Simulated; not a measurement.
# Optical absorption of MgTe by PBE, r²SCAN and LDA

MgTe, cubic, space group F4̄3m (No. 216), a = 6.464 Å. The same cell was run with PBE, r²SCAN and LDA on 8 × 8 × 8 k-points, from independent transitions between the bands. The plot shows ε₂.

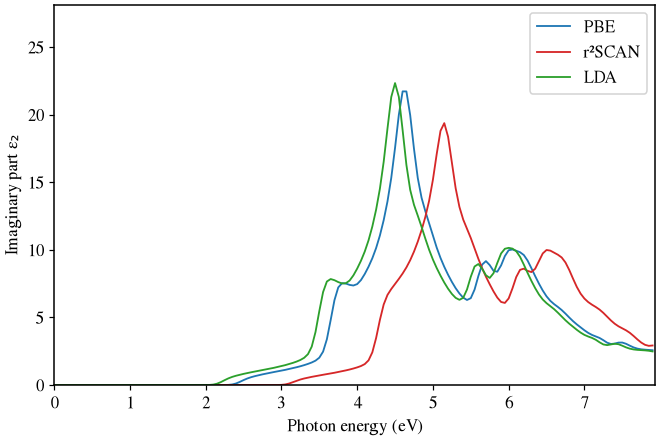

```
functional  smallest vertical gap (eV)    ε∞  one peak of ε₂ (eV)
       PBE                        2.42  6.05                  4.6
    r²SCAN                        3.11  5.25                  5.1
       LDA                        2.18  6.34                  4.5
```

r²SCAN opens the widest vertical gap, 3.11 eV, 0.93 eV more than LDA, and has the lowest ε∞. Small bumps can be left over from the k-mesh. The attraction between electron and hole is left out; it would move strength to lower energies. Local fields are left out. These functionals as a rule give too small a gap, while the missing spin–orbit coupling, sizeable for Te, as a rule widens it.

This is not the usual form of MgTe, which has the space group P6₃mc.

Unless a measurement is named, the values are calculated.

What the underlying runs cost (SCF and optical response, MgTe, 2 atoms, k-mesh 6×6×6, dense mesh 8×8×8), all on 4 threads of Intel Xeon Platinum 8259CL at 2.50GHz (Skylake/Cascade Lake), shared host:

| level | cutoff | wall time |
| --- | --- | --- |
| PBE | 420 eV | 8.8 s |
| LDA | 420 eV | 8.7 s |
| r2SCAN | 500 eV | 15 s |
